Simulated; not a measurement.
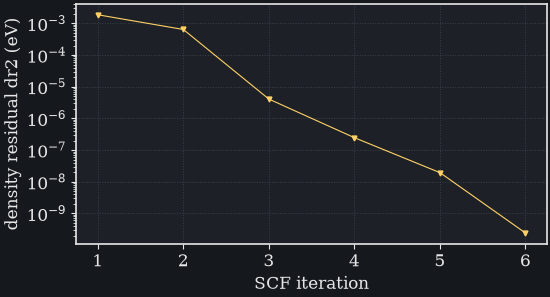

The plot shows the SCF iterations of a calculation: density residual dr2. The starting density is a sum of atomic densities corrected by a trained network.

W (1 atom in the cell), run with an electronic-structure code.

```
crystal:
  lattice:
    - [-1.7352216492, 1.7352216492, 1.3534728863]
    - [1.7352216492, -1.7352216492, 1.3534728863]
    - [1.7352216492, 1.7352216492, -1.3534728863]
  atoms:
    - { symbol: W, position: [0.0, 0.0, 0.0] }
basis:
  ecutwfc: 420
kpoints:
  mp_grid: { grid: [24, 24, 24] }
hamiltonian:
  xc: pbesol
scf:
  occupations: { method: gaussian, width: 1.0 }
  max_iter: 100
output:
  forces: true
  eigenvalues: true
  stress: true
```

Command:
```bash
dft run input.yaml --threads 1 --pin off --max-ram 2560MiB --backend cpu --events-out ev --progress --plain --runs-dir out
```

**How did this run end?**

Converged, in 6 iterations. The residual falls at every step. The program put off closing at iteration 5, as it still lacked some of its checks.

**What is the residual at the start and at the end?**

It starts near 2 × 10⁻³ and ends near 2 × 10⁻¹⁰ eV.

**Is anything amiss with this input?**

The input holds a fault (a smearing of electronvolts). The SCF closed all the same, which doesn't make the results meaningful for the real system.

Time and hardware: the run behind this took 16 s on one thread of Intel Xeon at 2.7 GHz, with a peak memory of 0.5 GiB. The host was shared, so the time is rough. The program was a development build.
